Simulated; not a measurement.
Run report: Zn$_{4}$HSe$_{4}$ (charge +1), single-point calculation

The run: single-point calculation of Zn$_{4}$HSe$_{4}$ (defect cell, 9 atoms in the cell, total charge +1). Method and program: DFT LDA, scalar-relativistic, plane waves, PAW, PAW set soft_1, no spin polarisation.

The structure derives from a Materials Project entry. Figures and captions count atoms from 1; the log counts them from 0 in places.

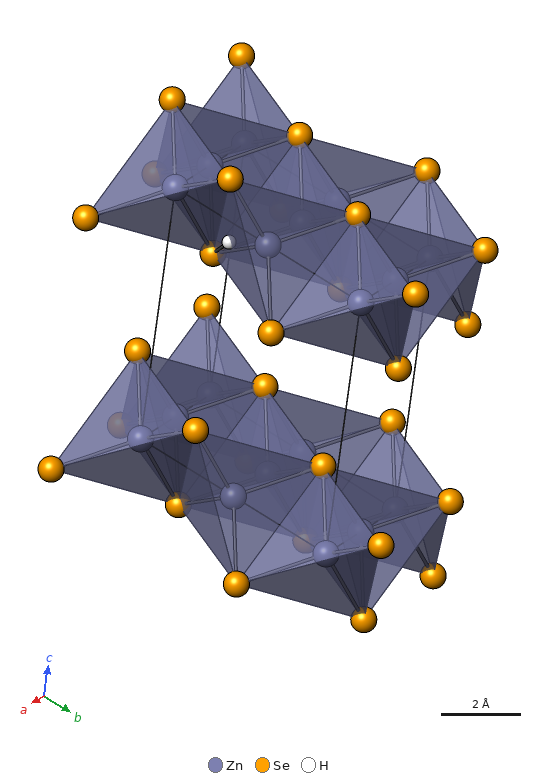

**Figure 1.** The structure (polyhedral view of the cell of the calculation, seen slightly off an axis; polyhedra are completed across the faces of the cell).

**Input file**
```yaml
crystal:
  lattice:
    - [-3.9820046754, -3.9820046754, 0.0]
    - [-3.9820046754, 3.9820046754, 0.0]
    - [3.9820046754, 0.0, -5.2585263399]
  atoms:
    - { symbol: Zn, position: [1.0, 1.0, 1.0] }
    - { symbol: Zn, position: [0.5, 0.5, 1.0] }
    - { symbol: Zn, position: [1.0, 0.5, 1.0] }
    - { symbol: Zn, position: [0.5, 1.0, 1.0] }
    - { symbol: Se, position: [0.1101682683, 0.6101682683, 0.7203365366] }
    - { symbol: Se, position: [0.6101682683, 0.1101682683, 0.7203365366] }
    - { symbol: Se, position: [0.8898317317, 0.8898317317, 0.2796634634] }
    - { symbol: Se, position: [0.3898317317, 0.3898317317, 0.2796634634] }
    - { symbol: H, position: [0.9583126007, 0.291645934, 0.9088740959] }
total_charge: 1
basis:
  ecutwfc: 420
kpoints:
  mp_grid: { grid: [6, 6, 6] }
hamiltonian:
  xc: lda
  pseudopotentials: { kind: paw, paw: { folder: soft_1 } }
scf:
  occupations: { method: gaussian, width: 0.05 }
output:
  forces: true
  stress: true
  eigenvalues: true
  write_density: true
  write_potential: true
  elf: true
  volumetric_format: npy
```

Run as:
```bash
dft run input.yaml --threads 4 --pin off --max-ram 8192MiB --backend cpu --events-out ev --progress --plain --runs-dir out
```

**Log**
```
Warning: [file] the record states the generating functional pbe (its physics header spells it `PBE`), which answers neither for hamiltonian.xc's functional nor for the lda family's — results may be inconsistent (PPs are generated against a specific XC)
Warning: [file] the record states the generating functional pbe (its physics header spells it `PBE`), which answers neither for hamiltonian.xc's functional nor for the lda family's — results may be inconsistent (PPs are generated against a specific XC)
Warning: [file] the record states the generating functional pbe (its physics header spells it `PBE`), which answers neither for hamiltonian.xc's functional nor for the lda family's — results may be inconsistent (PPs are generated against a specific XC)
Engine: dft, aarch64-unknown-linux-gnu
Pseudopotentials: kind: paw
Pseudopotential: Zn, paw, valence charge 12, recommended cutoff 420 eV (normal), [file]
Pseudopotential: Se, paw, valence charge 16, recommended cutoff 420 eV (normal), [file]
Pseudopotential: H, paw, valence charge 1, recommended cutoff 420 eV (normal), [file]
Functional definition: SPW92
  exchange = slater_x
  correlation = pw_c
Crystal: 9 atoms, lattice volume = 166.762 Å³
Basis set: ecut = 420 eV, 3273 PW (Γ)
Bands: 68, of which v1, the nominal top of the filled ones, is band 56 counted from 1 (55 counted from 0)
Symmetry: 1 space group operations
Space group: P1 (ITA 1), of the structure as read, at distance tolerance 5.5e-5 Å
k-points: 112 of 216 (time reversal used)
Non-local potential: Zn, projectors of the file, l = 0: 2, l = 1: 2, l = 2: 3, l = 3: 1
Non-local potential: Se, projectors of the file, l = 0: 2, l = 1: 2, l = 2: 3, l = 3: 1
Non-local potential: H, projectors of the file, l = 0: 2, l = 1: 1
PAW form: soft (Blöchl's): semilocal exchange-correlation on the pseudo side does not see the compensation charge
PAW frozen core: Zn, regenerated for the run's functional, and the local potential with it (the file was generated under x = pbe(κ = 0.804, μ = 0.2195149727645171), c = pbe(β = 0.06672455060314922))
PAW frozen core: Se, regenerated for the run's functional, and the local potential with it (the file was generated under x = pbe(κ = 0.804, μ = 0.2195149727645171), c = pbe(β = 0.06672455060314922))
PAW one-centre angular grid: Zn, 590 points (default); XC on 64 Gauss nodes
PAW one-centre angular grid: Se, 590 points (default); XC on 64 Gauss nodes
PAW one-centre angular grid: H, 110 points (default); XC on 64 Gauss nodes
Initial density: superposition of atomic densities (chi_scale 0.1, normalization cell, long waves kept (reshape's long-wave potential 0.08 eV rms))
Initial wavefunctions: pseudopotential atomic-orbital guess
Functional: x = slater, c = lda
SCF iter   1: F=—  HF=-34544.391982 eV  |F-HF|=—  |Δ(HF+E_count)|=         —  Δρ=9.73e-2  dr2=1.60e1  ethr=3.10e-3  ⟨swp⟩=6.5  Hψ=35880  notcnv=0  defer=173
preconditioner: auto → Resta (q_TF=auto, 2.553 Å⁻¹)  ε∞=4.6  [insulator: Δε(μ)=0.189 eV  Ē_g=12.932 eV  σ=0.050 eV  W_gap=0.99  n_scr=44 (ndim 8)  ℏωp=24.4 eV  f_vac=0.028  D(μ)=0.01/eV (n_scr^D=0)  ε∞_Penn≈4.6]
SCF iter   2: F=—  HF=-34540.373042 eV  |F-HF|=—  |Δ(HF+E_count)|=    4.02e0  Δρ=2.04e-2  dr2=1.30e0  ethr=3.10e-3  ⟨swp⟩=3.9  Hψ=15878  notcnv=0  defer=663
SCF iter   3: F=—  HF=-34539.800842 eV  |F-HF|=—  |Δ(HF+E_count)|=   5.72e-1  Δρ=1.47e-2  dr2=5.13e-1  ethr=1.16e-3  ⟨swp⟩=3.0  Hψ=14818  notcnv=0  defer=676
SCF iter   4: F=—  HF=-34539.713263 eV  |F-HF|=—  |Δ(HF+E_count)|=   8.76e-2  Δρ=7.95e-3  dr2=6.90e-2  ethr=4.58e-4  ⟨swp⟩=3.0  Hψ=14652  notcnv=0  defer=676
SCF iter   5: F=—  HF=-34539.731792 eV  |F-HF|=—  |Δ(HF+E_count)|=   1.85e-2  Δρ=3.14e-3  dr2=1.13e-2  ethr=6.16e-5  ⟨swp⟩=3.0  Hψ=15797  notcnv=0  defer=675
SCF iter   6: F=—  HF=-34539.726157 eV  |F-HF|=—  |Δ(HF+E_count)|=   5.64e-3  Δρ=1.85e-3  dr2=2.95e-3  ethr=1.01e-5  ⟨swp⟩=3.0  Hψ=16838  notcnv=0  defer=675
SCF iter   7: F=—  HF=-34539.725448 eV  |F-HF|=—  |Δ(HF+E_count)|=   7.09e-4  Δρ=5.57e-4  dr2=3.66e-4  ethr=2.64e-6  ⟨swp⟩=2.5  Hψ=12570  notcnv=0  defer=675
SCF iter   8: F=—  HF=-34539.725632 eV  |F-HF|=—  |Δ(HF+E_count)|=   1.84e-4  Δρ=1.99e-4  dr2=6.15e-5  ethr=3.27e-7  ⟨swp⟩=2.8  Hψ=14656  notcnv=0  defer=675
SCF iter   9: F=—  HF=-34539.725692 eV  |F-HF|=—  |Δ(HF+E_count)|=   6.03e-5  Δρ=4.02e-5  dr2=3.15e-6  ethr=5.49e-8  ⟨swp⟩=2.6  Hψ=13965  notcnv=0  defer=675
SCF iter  10: F=—  HF=-34539.725692 eV  |F-HF|=—  |Δ(HF+E_count)|=   2.45e-7  Δρ=2.62e-5  dr2=7.69e-7  ethr=2.81e-9  ⟨swp⟩=3.0  Hψ=16000  notcnv=0  defer=675
SCF iter  11: F=—  HF=-34539.725692 eV  |F-HF|=—  |Δ(HF+E_count)|=   1.76e-9  Δρ=1.81e-5  dr2=3.08e-7  ethr=6.87e-10  ⟨swp⟩=2.4  Hψ=13088  notcnv=0  defer=675
SCF iter  12: F=-34539.725692 eV  HF=-34539.725692 eV  |F-HF|=1.37e-8  |Δ(HF+E_count)|=   4.24e-8  Δρ=4.67e-6  dr2=3.15e-8  ethr=8.93e-11  ⟨swp⟩=16.7  Hψ=72060  notcnv=0
SCF 1 converged in 12 iterations: F = -34539.725692 eV  dr2 = 3.15e-8
  greatest PAW one-centre occupation: 1.000 electrons in one spin orbital (limit 2), on the Se atom at site 5 (counted from 0), in its partial waves of l = 2
```

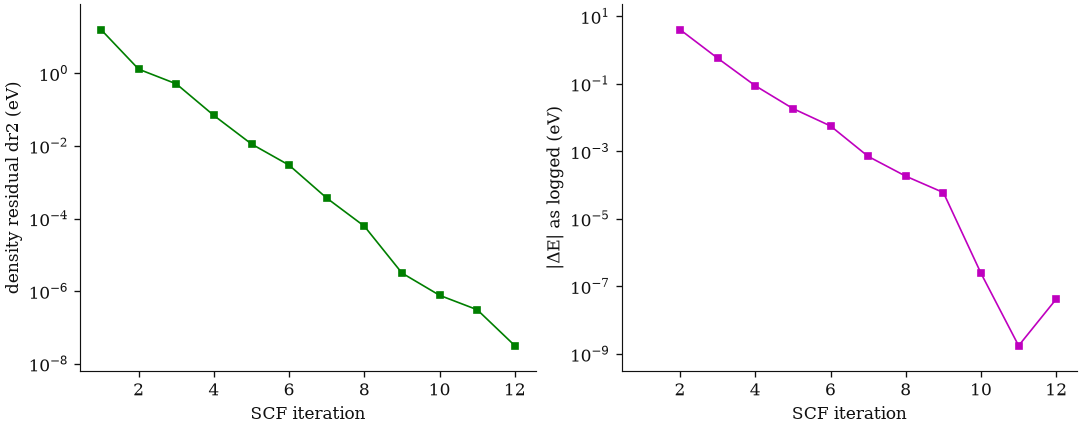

**Figure 2.** Convergence of the self-consistent field: density residual dr2 and size of the energy change against the SCF iteration. The residual falls at every step.

```
SCF converged after 12 iterations
Free energy (F): -34539.725692 eV
Harris-Foulkes:  -34539.725692 eV  (|F-HF|=1.37e-8)
Internal energy: -34539.725692 eV  (E = F + TS)
E sigma→0 (E₀):  -34539.725692 eV
Fermi energy:    7.880526 eV
--- Per-component energies (eV) ---
  E_band       = -1523.456648
  E_kinetic    = 1047.817569
  E_local      = -19218.838115  (includes V_loc(G=0)·N_el)
  E_nonlocal   = 1889.391463
  E_hartree    = 8900.453147
  E_xc         = -653.382523
  E_vxc        = -573.082487  (∫ρ·V_xc dr)
  E_paw        = -15485.188679  (= ΣΔE_a)
  E_vpaw       = -2469.649609  (= ΣTr[D̂ρ^β])
  E_aug_tail   = -0.003627  (compensation charges beyond the density's cutoff)
  E_ewald      = -11035.072941
  E_core_change = 15.098014  (= ΣΔE_core)
  E_smearing   = -0.000000  (= −TS)
  E_closure    = 0.000000  (closes the sum)
  E_deformation_potential = 13.544393  (in the stress; not in F)
  Σ components = -34539.725692   (vs F -34539.725692, Δ=0.00e0)
--- Forces (eV/Å), atoms counted from 1 ---
  atom   1  Zn     0.59147708    -0.86594952    -0.38672654
  atom   2  Zn    -0.09255585     0.22814061    -0.20024158
  atom   3  Zn   -14.18982938    14.71840270   -10.87888688
  atom   4  Zn     0.23238305    -0.06867303    -0.28146896
  atom   5  Se    -0.11358842     0.06197900     0.20076466
  atom   6  Se     0.05861199     0.20705703     1.08322034
  atom   7  Se    -0.07973667    -0.16547211     0.02437316
  atom   8  Se    -0.08079498     0.05579682    -0.15799837
  atom   9  H     13.67400979   -14.17126379    10.59691436
  max |Σ_I F_I| component: 4.98e-5 eV/Å
--- Stress (GPa, compression-positive) ---
       10.129725      -9.564044       6.020619
       -9.564044      11.121585      -6.301127
        6.020619      -6.301128       6.400045
  P = ⅓ Tr σ = 9.2171 GPa (92.171 kbar)
--- Band table (eV; the first three rows and the last of 112) ---
  k-point 0: bands = ["-40.5784", "-40.5282", "-40.5222", "-40.3778", "-40.3758", "-39.7774", "-39.7619", "-39.7591", "-39.7167", "-39.7140", "-39.5859", "-39.5830", "-39.5805", "-39.5770", "-39.5764", "-39.5717", "-39.5685", "-39.5664", "-39.5650", "-39.5603", "-7.0748", "-5.5199", "-4.9597", "-4.8047", "-3.7847", "-1.4196", "-1.3551", "-0.8464", "-0.7128", "-0.0791", "0.2663", "0.3366", "0.5075", "0.5400", "0.5680", "0.7013", "0.8274", "0.8412", "0.8850", "0.9457", "0.9683", "0.9843", "0.9998", "1.0915", "1.8585", "2.9073", "2.9472", "3.7806", "4.0856", "4.1739", "4.2673", "4.6643", "4.7474", "7.2318", "7.4694", "7.5253", "8.2358", "9.1764", "10.0122", "11.0419", "12.5096", "12.6800", "12.8613", "12.9892", "13.0774", "13.2571", "15.5462", "15.9170"]
  k-point 1: bands = ["-40.5784", "-40.5282", "-40.5222", "-40.3778", "-40.3758", "-39.7774", "-39.7619", "-39.7591", "-39.7167", "-39.7140", "-39.5859", "-39.5830", "-39.5805", "-39.5770", "-39.5764", "-39.5717", "-39.5685", "-39.5664", "-39.5650", "-39.5603", "-7.0340", "-5.5289", "-4.9726", "-4.8714", "-3.7701", "-1.4234", "-1.3691", "-0.8420", "-0.7210", "-0.0992", "0.2626", "0.3436", "0.5023", "0.5301", "0.5551", "0.7002", "0.8178", "0.8286", "0.8806", "0.9387", "0.9648", "0.9820", "0.9993", "1.0832", "1.8728", "2.7909", "2.9496", "3.8631", "4.3412", "4.4012", "4.4755", "4.7930", "4.8583", "6.7564", "7.2382", "7.3328", "8.3715", "9.5057", "10.3291", "10.9346", "11.7424", "11.9136", "12.1959", "12.7818", "12.9657", "13.1983", "16.0098", "16.8587"]
  k-point 2: bands = ["-40.5784", "-40.5282", "-40.5222", "-40.3778", "-40.3758", "-39.7774", "-39.7619", "-39.7591", "-39.7167", "-39.7140", "-39.5859", "-39.5830", "-39.5804", "-39.5770", "-39.5764", "-39.5718", "-39.5685", "-39.5664", "-39.5650", "-39.5603", "-6.9436", "-5.5535", "-5.0594", "-4.9396", "-3.7467", "-1.4301", "-1.3954", "-0.8340", "-0.7376", "-0.1372", "0.2536", "0.3675", "0.4915", "0.4983", "0.5310", "0.7015", "0.7952", "0.8049", "0.8701", "0.9285", "0.9594", "0.9789", "0.9982", "1.0688", "1.8856", "2.6031", "3.0790", "4.0826", "4.6839", "4.8043", "4.9603", "5.1183", "5.1914", "6.0956", "6.8305", "6.9225", "8.4114", "9.8395", "10.4503", "10.6634", "10.8092", "11.0720", "11.4354", "12.2435", "13.1311", "13.7339", "15.7804", "16.4825"]
  k-point 111: bands = ["-40.5784", "-40.5282", "-40.5222", "-40.3778", "-40.3758", "-39.7774", "-39.7619", "-39.7591", "-39.7167", "-39.7140", "-39.5859", "-39.5830", "-39.5805", "-39.5770", "-39.5764", "-39.5717", "-39.5685", "-39.5664", "-39.5650", "-39.5603", "-6.7473", "-5.4018", "-5.1956", "-5.1836", "-3.6940", "-1.4089", "-1.3580", "-0.7559", "-0.7284", "0.1283", "0.5213", "0.5717", "0.6036", "0.6181", "0.6634", "0.6829", "0.7351", "0.7554", "0.7672", "0.7852", "0.8034", "0.8286", "0.8457", "0.8774", "1.3305", "1.7902", "2.2756", "2.7886", "4.9534", "5.1359", "5.8978", "6.2315", "6.3427", "6.6255", "6.7232", "6.8946", "8.5082", "9.8656", "10.9720", "11.1155", "11.5272", "12.8942", "13.0065", "13.1496", "13.2790", "13.4589", "14.0027", "14.2859"]
```

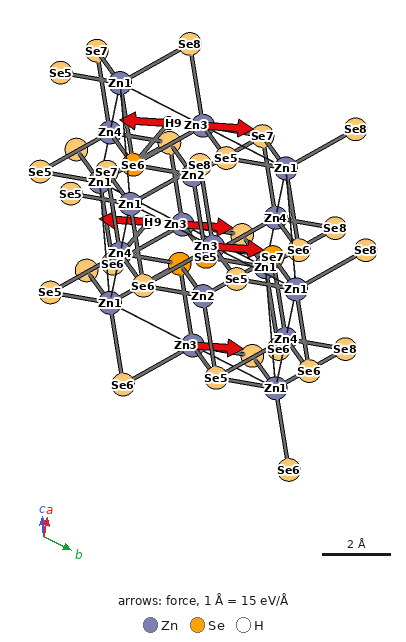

**Figure 3.** Forces on the atoms as red arrows (ball-and-stick view of the cell of the calculation, seen at an oblique angle; neighbours outside the cell are drawn fainter; atoms are numbered from 1 in the order of the input); the smallest are left out. The largest act on Zn3 (23.16 eV/Å); H9 (22.36 eV/Å). The geometry is not a stationary point of this energy.

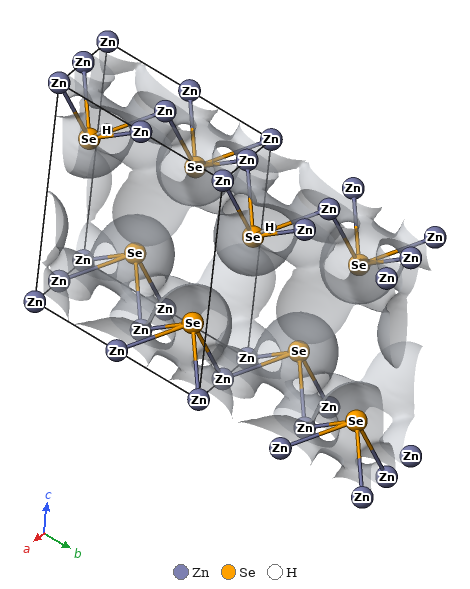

**Figure 4.** Isosurface of the valence pseudo-density at 0.3 e/Å³ (grey), seen slightly off an axis. Sticks mark near contacts. The outline is the calculation cell. At this value the density is joined into sheets; it holds about 90 % of the electrons treated as valence. On the grid the lowest density along these lines, outside the cores, is 0.64 e/Å³ (Se–H, 1.81 Å) and 0.4 e/Å³ (Zn–Se, 2.48 Å). In a PAW calculation such maps are meaningful between the atoms, not at the nuclei.

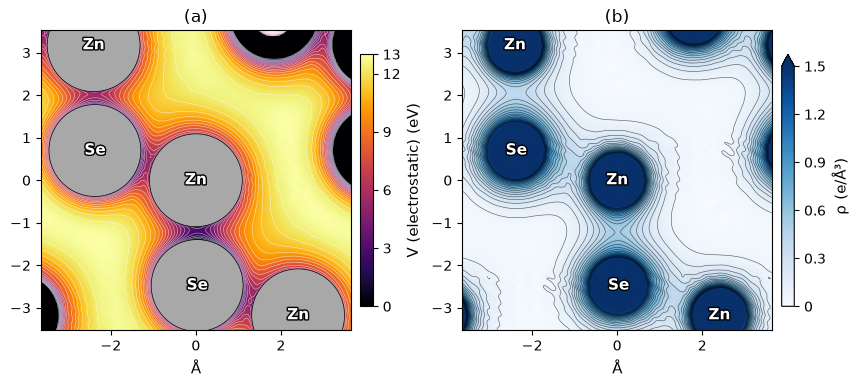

**Figure 5.** (a) electrostatic potential (local pseudopotential plus Hartree) felt by an electron; (b) valence pseudo-density on the (11̄0) plane of the calculation cell. Grey discs, where drawn, cover atomic cores. Zn–Se (2.48 Å): ρ is about 0.44 e/Å³ halfway. The density dies away to nearly zero in the voids. Outside the cores the potential energy rises away from the atoms and is highest about 2.2 Å from the nearest atoms; outside the discs it spans about 13 eV, and its zero is arbitrary.

**Summary**

| quantity | value |
| --- | --- |
| outcome | converged |
| electrons treated | 112 |
| free energy | −34539.7257 eV |
| Fermi energy | 7.881 eV |
| gap on the k-point mesh | 0.71 eV |
| pressure | 9.22 GPa |
| largest force (length of the vector) | 23.159 eV/Å |
| hardware | 4 threads of Arm Neoverse N1, 98 GiB of memory available, shared host |
| wall time | 1.7 min (CPU time 6.7 min) |
| peak memory | 1.1 GiB |

Warnings of the run: the PAW datasets were made with another functional.
